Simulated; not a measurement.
# Band structure of WSe₂

Two layers of WSe₂; a = 3.236 Å in the plane. The plot shows bands taken from a PBEsol calculation by the program (a plane-wave cutoff of 420 eV and 6 × 6 × 1 k-points). Dots are the computed points. Zero is the top of the valence band.

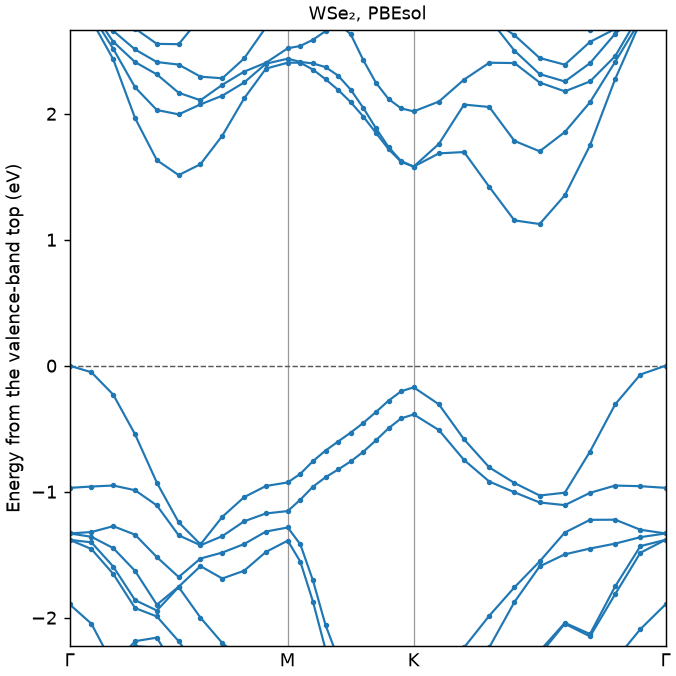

## Read from the plot

1. Where on the path is the highest filled state?
2. Where is the bottom of the conduction band?
3. Is the gap on this path direct, and how large is it?

## Answers

1. At Γ.
2. Between K and Γ (about 50 % of the way from K).
3. Indirect, 1.12 eV; the smallest vertical gap is 1.75 eV.

PBEsol as a rule gives too small a gap, so the measured one is probably larger. Spin–orbit coupling is left out.

Run time: 6.6 s on 1 × NVIDIA H100 80GB HBM3 (shared by up to 6 runs) with 2 threads of AMD EPYC 7R13 (Zen 3), shared host (SCF and bands, PBEsol, WSe2, 6 atoms, k-mesh 6×6×1, cutoff 420 eV).
